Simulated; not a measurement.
# Bands of MoS₂ along high-symmetry lines

A single layer of MoS₂ with a hexagonal cell, 3.1 Å from its lowest to its highest nuclei, a = 3.185 Å in the plane. The bands below were taken from a PBE calculation by the program (a plane-wave cutoff of 420 eV and 10 × 10 × 1 k-points). Zero is the top of the valence band.

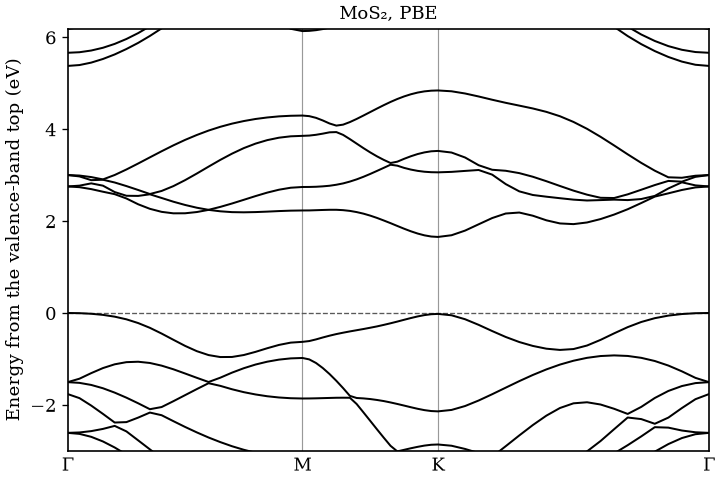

Along this path the valence-band top lies at Γ and the conduction-band bottom at K. The gap between them is 1.66 eV and indirect; the smallest vertical gap is 1.68 eV, at K. Gaps from PBE tend to fall short of measured ones, often by a third or more. Spin–orbit coupling isn't included.

| point | highest filled (eV) | lowest empty (eV) | difference (eV) |
| --- | --- | --- | --- |
| Γ | 0.00 | 2.75 | 2.75 |
| M | −0.63 | 2.23 | 2.86 |
| K | −0.02 | 1.66 | 1.68 |

Run time: 3.6 s on 4 threads of Arm Neoverse V1, shared host (SCF and bands, PBE, MoS2, 3 atoms, k-mesh 10×10×1, cutoff 420 eV).
